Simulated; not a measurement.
# Single-point calculation, with input and output: C2H7SSb

System: C2H7SSb.
Method: RKS PBE0-D4/def2-TZVPP.

The geometry comes from this level: PBE0-D4/def2-TZVP.

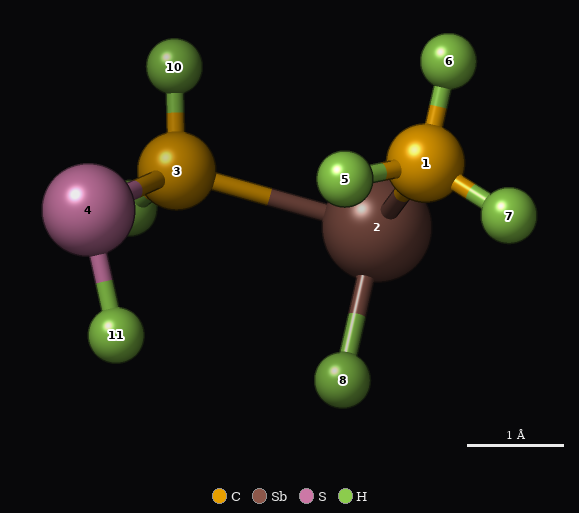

*The input geometry (ball-and-stick view, seen at a tilt; atoms are numbered from 1 in the order of the input). Sticks mark near contacts.*

The input:
```yaml
crystal:
  periodic: [false, false, false]
  atoms:
    - {symbol: C, position_ang: [-1.492514, 0.801425, -0.488834]}
    - {symbol: Sb, position_ang: [-0.745205, -0.214802, 1.252489]}
    - {symbol: C, position_ang: [1.362817, -0.050821, 0.724998]}
    - {symbol: S, position_ang: [1.835112, -0.438440, -0.968078]}
    - {symbol: H, position_ang: [-0.868489, 0.557901, -1.348380]}
    - {symbol: H, position_ang: [-1.473750, 1.876271, -0.308071]}
    - {symbol: H, position_ang: [-2.521249, 0.490403, -0.670801]}
    - {symbol: H, position_ang: [-0.868970, -1.774031, 0.548163]}
    - {symbol: H, position_ang: [1.934551, -0.649293, 1.435445]}
    - {symbol: H, position_ang: [1.646230, 0.992878, 0.878219]}
    - {symbol: H, position_ang: [1.256770, -1.648493, -1.034549]}
basis:
  gaussian: {orbitals: def2-TZVPP}
hamiltonian: {xc: pbe0, dispersion: d4}
output: {orbitals: {seedname: orbitals}}
```

Run on 4 threads of Arm Neoverse V2, 23 GiB of memory available, shared host.

Command:
```bash
dft run in.yaml --threads 4 --pin off --events-out ev --progress --plain --max-ram 10444MiB
```

The program's output:
```
Functional definition: PBE0
  name "PBE0"
  cite "Adamo & Barone, J. Chem. Phys. 110, 6158 (1999) doi:10.1063/1.478522"
  cite "Perdew, Burke & Ernzerhof, Phys. Rev. Lett. 77, 3865 (1996) doi:10.1103/PhysRevLett.77.3865"
  parent pbe
  parameter a = 0.25
  parameter kappa = 0.804
  parameter beta = 0.06672455060314922
  exchange = (1 - a)*pbe_x(kappa = kappa, mu = beta*pi^2/3) + a*exact_x
  correlation = pbe_c(beta = beta)
1529 factors; their error is unknown
mean field evaluation 1: about -19546.0844 eV, gradient 6.4e1 eV
mean field evaluation 2: about -19535.3981 eV, gradient 8.7e1 eV
mean field evaluation 4: about -19555.6511 eV, gradient 4.2e0 eV
mean field evaluation 8: about -19555.6850 eV, gradient 3.2e-1 eV
mean field evaluation 16: about -19555.8491 eV, gradient 7.2e-4 eV
mean field -19555.84914524 eV, -718.6642006571 hartree, gradient 5.5e-5 eV, S^2 0.000000; 0 other end points of the search recorded, 0 dependent functions left out
reference -19555.84917800 eV, -718.6642018607 hartree; 29, 29 occupied and 223, 223 virtual orbitals, 1529 factors
Total energy: -19556.09148237 eV, -718.6731063822 hartree
```

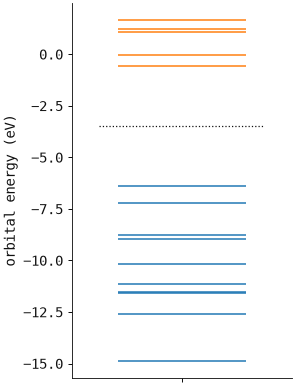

*Orbital energies near the frontier; the dotted line parts filled from empty levels, and levels within 0.02 eV of each other stand side by side.*

Highest filled −6.39 eV, lowest empty −0.55 eV, 5.84 eV apart.

Summary:

| quantity | value |
| --- | --- |
| outcome | converged |
| total energy | −19556.0915 eV |
| mean-field energy | −19555.8492 eV |
| dispersion energy | −0.2423 eV |
| SCF solution under orbital rotations | stable |
| HOMO | −6.39 eV |
| LUMO | −0.55 eV |
| wall time | 3.1 s (CPU time 11 s) |
| peak memory | 0.67 GiB |
